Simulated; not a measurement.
# CH4O2S2W: a spread of methods and bases, part 2 of 2

Gaussian basis; the settings change from run to run. The steps go on from the part before.

## (6) B2PLYP/ANO-RCC-VTZP

This run has the search for lower states set to full.

The input, in.yaml:

```yaml
crystal:
  periodic: [false, false, false]
  atoms:
    - {symbol: C, position_ang: [0.727168, -1.656821, 0.625181]}
    - {symbol: O, position_ang: [0.446340, -0.555880, -0.204411]}
    - {symbol: W, position_ang: [-0.397148, 1.079782, -0.189571]}
    - {symbol: O, position_ang: [-1.404929, 1.291712, -1.756333]}
    - {symbol: S, position_ang: [1.061576, 2.623250, -0.025840]}
    - {symbol: S, position_ang: [-1.686546, 1.138246, 1.502247]}
    - {symbol: H, position_ang: [1.709946, -1.522922, 1.083068]}
    - {symbol: H, position_ang: [0.733610, -2.559441, 0.011359]}
    - {symbol: H, position_ang: [-0.032438, -1.744624, 1.406259]}
    - {symbol: H, position_ang: [-1.157589, 1.906686, -2.451959]}
basis:
  gaussian: {orbitals: ANO-RCC-VTZP}
hamiltonian: {xc: {name: B2PLYP}}
scf: {lower_state_search: full}
```

Started as:

```
$ dft run in.yaml --threads 4 --pin off --events-out ev --progress --plain --max-ram 11315MiB
```

Standard output, shortened:

```text
Functional definition: B2PLYP
  name "B2PLYP"
  cite "Grimme, J. Chem. Phys. 124, 034108 (2006) doi:10.1063/1.2148954"
  cite "Becke, Phys. Rev. A 38, 3098 (1988) doi:10.1103/PhysRevA.38.3098"
  cite "Lee, Yang & Parr, Phys. Rev. B 37, 785 (1988) doi:10.1103/PhysRevB.37.785"
[...]
2238 factors; integrals over basis functions are off by at most 1.1e-3 eV
[...]
mean field -466221.29822352 eV, -17133.3166935683 hartree, gradient 7.5e-6 eV, S^2 0.000000; 3 other end points of the search recorded, 0 dependent functions left out
36 core orbitals not correlated: weight in the atoms' cores, before any rotation towards them, 1.000 or more for the frozen orbitals, at most 0.000 for the correlated occupied ones
reference -466221.29844246 eV, -17133.3167016142 hartree; 30, 30 occupied and 252, 252 virtual orbitals, 2238 factors
second order -79.75222129 eV of doubles, -0.00000000 eV of singles
Total energy: -466242.83154221 eV, -17134.1080284343 hartree
Relativity: scalar
```

Wall time 2.3 min (4 threads of Arm Neoverse N1, shared host); peak memory 2 GiB.

## (7) wB97X/def2-TZVP

Set apart from the defaults: multiplicity 3, restricted open-shell orbitals, atoms shaken by 0.15 Å.

The input, in.yaml:

```yaml
crystal:
  periodic: [false, false, false]
  atoms:
    - {symbol: C, position_ang: [0.788515, -1.732591, 0.620656]}
    - {symbol: O, position_ang: [0.171115, -0.511036, -0.211163]}
    - {symbol: W, position_ang: [-0.240363, 0.965836, -0.620397]}
    - {symbol: O, position_ang: [-1.290996, 1.163564, -1.679761]}
    - {symbol: S, position_ang: [0.975154, 2.455572, 0.110925]}
    - {symbol: S, position_ang: [-1.777701, 1.423641, 1.426049]}
    - {symbol: H, position_ang: [1.819340, -1.478227, 0.981838]}
    - {symbol: H, position_ang: [0.703684, -2.502895, -0.166370]}
    - {symbol: H, position_ang: [-0.000969, -1.669894, 1.436189]}
    - {symbol: H, position_ang: [-1.105872, 1.817914, -2.412317]}
basis:
  gaussian: {orbitals: def2-TZVP}
magnetization: {spin_polarized: false, initial_magnetization: 2}
hamiltonian: {xc: {name: wB97X}}
output: {forces: true}
```

Launched as before.

Standard output, shortened:

```text
Functional definition: wB97X
  name "wB97X"
  cite "Chai & Head-Gordon, J. Chem. Phys. 128, 084106 (2008) doi:10.1063/1.2834918"
  cite "Becke, J. Chem. Phys. 107, 8554 (1997) doi:10.1063/1.475007"
[...]
  # The coefficients of nought are those of the uniform gas.
[...]
      + exact_x_lr(omega)
[...]
      + integral(e_c_pw_opposite_spin*poly(b97_u_opposite, 1, cos1, cos2, cos3, cos4))
1568 factors; their error is unknown
339 factors; integrals over basis functions are off by at most 9.8e-6 eV
[...]
mean field -28689.01530042 eV, -1054.3018661776 hartree, gradient 1.6e-6 eV, S^2 2.000000; 6 other end points of the search recorded, 0 dependent functions left out
[...]
reference -28689.01527130 eV, -1054.3018651073 hartree; 37, 35 occupied and 194, 196 virtual orbitals, 1568 factors
Total energy: -28689.01527130 eV, -1054.3018651073 hartree
Atom 0 at     0.788515    -1.732591     0.620656 Å, force    -1.921356     2.455840    -0.647834 eV/Å
Atom 1 at     0.171115    -0.511036    -0.211163 Å, force     5.498328   -16.332767     4.193331 eV/Å
Atom 2 at    -0.240363     0.965836    -0.620397 Å, force    13.153674     7.068437    18.267100 eV/Å
Atom 3 at    -1.290996     1.163564    -1.679761 Å, force   -19.252814     4.666036   -22.640835 eV/Å
Atom 4 at     0.975154     2.455572     0.110925 Å, force     2.924446     3.695956     1.102431 eV/Å
Atom 5 at    -1.777701     1.423641     1.426049 Å, force     0.279261     0.002551    -0.400028 eV/Å
Atom 6 at     1.819340    -1.478227     0.981838 Å, force    -1.082779    -0.096827    -0.617349 eV/Å
Atom 7 at     0.703684    -2.502895    -0.166370 Å, force     0.196249    -0.013931     1.078579 eV/Å
Atom 8 at    -0.000969    -1.669894     1.436189 Å, force     1.285805    -0.935047    -0.842804 eV/Å
Atom 9 at    -1.105872     1.817914    -2.412317 Å, force    -1.080814    -0.510247     0.507408 eV/Å
Dipole moment:     0.177200    -1.180554    -0.885335 e Å
```

Wall time 2.7 min (4 threads of Arm Neoverse N1, shared host); peak memory 1.9 GiB.

Largest force 30.084 eV/Å, dipole 7.14 D.

## (8) r2SCAN0/def2-mTZVP

This run has multiplicity 3, relativity set to none.

The input, in.yaml:

```yaml
crystal:
  periodic: [false, false, false]
  atoms:
    - {symbol: C, position_ang: [0.727168, -1.656821, 0.625181]}
    - {symbol: O, position_ang: [0.446340, -0.555880, -0.204411]}
    - {symbol: W, position_ang: [-0.397148, 1.079782, -0.189571]}
    - {symbol: O, position_ang: [-1.404929, 1.291712, -1.756333]}
    - {symbol: S, position_ang: [1.061576, 2.623250, -0.025840]}
    - {symbol: S, position_ang: [-1.686546, 1.138246, 1.502247]}
    - {symbol: H, position_ang: [1.709946, -1.522922, 1.083068]}
    - {symbol: H, position_ang: [0.733610, -2.559441, 0.011359]}
    - {symbol: H, position_ang: [-0.032438, -1.744624, 1.406259]}
    - {symbol: H, position_ang: [-1.157589, 1.906686, -2.451959]}
basis:
  gaussian: {orbitals: def2-mTZVP}
magnetization: {spin_polarized: true, initial_magnetization: 2}
hamiltonian: {xc: {name: r2SCAN0}, pseudopotentials: {relativity: none}}
```

Same command.

Standard output, shortened:

```text
Functional definition: r2SCAN0
  name "r2SCAN0"
  cite "Bursch, Neugebauer, Ehlert & Grimme, J. Chem. Phys. 156, 134105 (2022) doi:10.1063/5.0086040"
  cite "Furness, Kaplan, Ning, Perdew & Sun, J. Phys. Chem. Lett. 11, 8208 (2020) doi:10.1021/acs.jpclett.0c02405"
  cite "Furness, Kaplan, Ning, Perdew & Sun, J. Phys. Chem. Lett. 11, 9248 (2020) doi:10.1021/acs.jpclett.0c03077"
  parent r2scan
[...]
1538 factors; integrals over basis functions are off by at most 9.6e-4 eV
[...]
mean field -28690.82584951 eV, -1054.3684026291 hartree, gradient 1.8e-5 eV, S^2 2.025274; 6 other end points of the search recorded, 0 dependent functions left out
reference -28690.82586225 eV, -1054.3684030975 hartree; 37, 35 occupied and 122, 124 virtual orbitals, 1538 factors
Total energy: -28690.82586225 eV, -1054.3684030975 hartree
```

Wall time 47 s (4 threads of Arm Neoverse N1, shared host); peak memory 0.77 GiB.

⟨S²⟩ 2.025.

## (9) r2SCANh/def2-TZVPD

This run has coordinates scaled by 1.05, a grid of angular degree 11, D4 dispersion, relativity set to none, the search for lower states set to light.

The input, in.yaml:

```yaml
crystal:
  periodic: [false, false, false]
  atoms:
    - {symbol: C, position_ang: [0.763526, -1.739662, 0.656440]}
    - {symbol: O, position_ang: [0.468657, -0.583674, -0.214632]}
    - {symbol: W, position_ang: [-0.417005, 1.133772, -0.199050]}
    - {symbol: O, position_ang: [-1.475176, 1.356297, -1.844149]}
    - {symbol: S, position_ang: [1.114655, 2.754413, -0.027132]}
    - {symbol: S, position_ang: [-1.770873, 1.195159, 1.577360]}
    - {symbol: H, position_ang: [1.795444, -1.599068, 1.137222]}
    - {symbol: H, position_ang: [0.770291, -2.687413, 0.011927]}
    - {symbol: H, position_ang: [-0.034060, -1.831855, 1.476571]}
    - {symbol: H, position_ang: [-1.215468, 2.002020, -2.574557]}
basis:
  gaussian: {orbitals: def2-TZVPD, final_grid: {core_spheres: 5, valence_spheres: 4, degree: 11}}
hamiltonian: {xc: {name: r2SCANh}, dispersion: d4, pseudopotentials: {relativity: none}}
scf: {lower_state_search: light}
```

Same command.

Standard output, shortened:

```text
Functional definition: r2SCANh
  name "r2SCANh"
  cite "Bursch, Neugebauer, Ehlert & Grimme, J. Chem. Phys. 156, 134105 (2022) doi:10.1063/5.0086040"
  cite "Furness, Kaplan, Ning, Perdew & Sun, J. Phys. Chem. Lett. 11, 8208 (2020) doi:10.1021/acs.jpclett.0c02405"
  cite "Furness, Kaplan, Ning, Perdew & Sun, J. Phys. Chem. Lett. 11, 9248 (2020) doi:10.1021/acs.jpclett.0c03077"
  parent r2scan
[...]
1678 factors; their error is unknown
[...]
mean field -28696.19743423 eV, -1054.5658047269 hartree, gradient 4.6e-5 eV, S^2 0.000000; 0 other end points of the search recorded, 0 dependent functions left out
reference -28696.19745690 eV, -1054.5658055599 hartree; 36, 36 occupied and 252, 252 virtual orbitals, 1678 factors
Total energy: -28696.27972529 eV, -1054.5688288675 hartree
```

Run time: 16 s. Hardware: 4 threads of Arm Neoverse N1, shared host; peak memory 1.1 GiB.

## (10) revPBE0/def2-TZVPD

The input, in.yaml:

```yaml
crystal:
  periodic: [false, false, false]
  atoms:
    - {symbol: C, position_ang: [0.727168, -1.656821, 0.625181]}
    - {symbol: O, position_ang: [0.446340, -0.555880, -0.204411]}
    - {symbol: W, position_ang: [-0.397148, 1.079782, -0.189571]}
    - {symbol: O, position_ang: [-1.404929, 1.291712, -1.756333]}
    - {symbol: S, position_ang: [1.061576, 2.623250, -0.025840]}
    - {symbol: S, position_ang: [-1.686546, 1.138246, 1.502247]}
    - {symbol: H, position_ang: [1.709946, -1.522922, 1.083068]}
    - {symbol: H, position_ang: [0.733610, -2.559441, 0.011359]}
    - {symbol: H, position_ang: [-0.032438, -1.744624, 1.406259]}
    - {symbol: H, position_ang: [-1.157589, 1.906686, -2.451959]}
basis:
  gaussian: {orbitals: def2-TZVPD}
hamiltonian: {xc: {name: revPBE0}}
```

Launched as before.

Standard output, shortened:

```text
Functional definition: revPBE0
  name "revPBE0"
  cite "Zhang & Yang, Phys. Rev. Lett. 80, 890 (1998) doi:10.1103/PhysRevLett.80.890"
  cite "Adamo & Barone, J. Chem. Phys. 110, 6158 (1999) doi:10.1063/1.478522"
  cite "Perdew, Burke & Ernzerhof, Phys. Rev. Lett. 77, 3865 (1996) doi:10.1103/PhysRevLett.77.3865"
[...]
1792 factors; their error is unknown
[...]
mean field -28695.06149773 eV, -1054.5240598302 hartree, gradient 5.7e-5 eV, S^2 0.000000; 0 other end points of the search recorded, 0 dependent functions left out
reference -28695.06157164 eV, -1054.5240625464 hartree; 36, 36 occupied and 252, 252 virtual orbitals, 1792 factors
Total energy: -28695.06157164 eV, -1054.5240625464 hartree
```

Run time: 11 s. Hardware: 4 threads of Arm Neoverse N1, shared host; peak memory 0.81 GiB.

## (11) The runs in one table

```csv
level,charge,multiplicity,geometry,functions,energy (eV),time
r2SCAN0/def2-TZVPP,0,1,relaxed,289,-28695.358,15 s
LC-wPBE/def2-SVPD,-1,2,shaken,187,-28677.877,2.2 min
SVWN5/def2-SVPD,0,1,scaled,187,-28571.135,16 s
SPW92/ANO-RCC-VTZP,-1,2,shaken,318,-465794.883,2.1 min
B2PLYP/ANO-RCC-VTZP,0,1,relaxed,318,-466242.832,2.3 min
wB97X/def2-TZVP,0,3,shaken,231,-28689.015,2.7 min
r2SCAN0/def2-mTZVP,0,3,relaxed,159,-28690.826,47 s
r2SCANh/def2-TZVPD,0,1,scaled,288,-28696.280,16 s
revPBE0/def2-TZVPD,0,1,relaxed,288,-28695.062,11 s
```

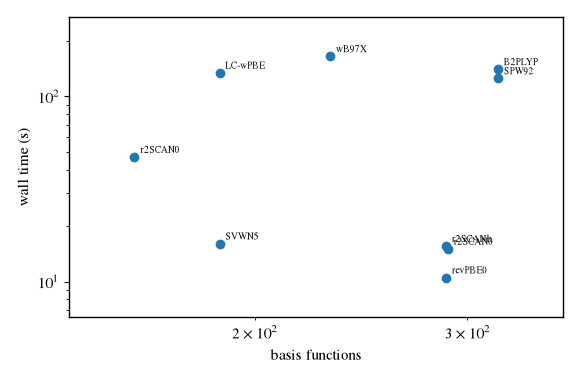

Wall time against the number of basis functions (shared host).

## (12) Outcome

This closing draws on all 2 parts.

```
                                         quantity                     value
                                             runs                         9
                                         quickest  revPBE0/def2-TZVPD, 11 s
                                          slowest  wB97X/def2-TZVP, 2.7 min
spread of total energies, same state and geometry               437547.8 eV
```

**Reading.** wB97X/def2-TZVP took 16 times as long as revPBE0/def2-TZVPD. The jobs differ in tasks and options as well as level. The totals spread over 437548 eV; they can't be compared across methods or bases. Some of these runs are scalar-relativistic and others not, which shifts the totals of all-electron atoms past neon by several eV an atom and more; core potentials, where a basis has them, take the core out of the total altogether.
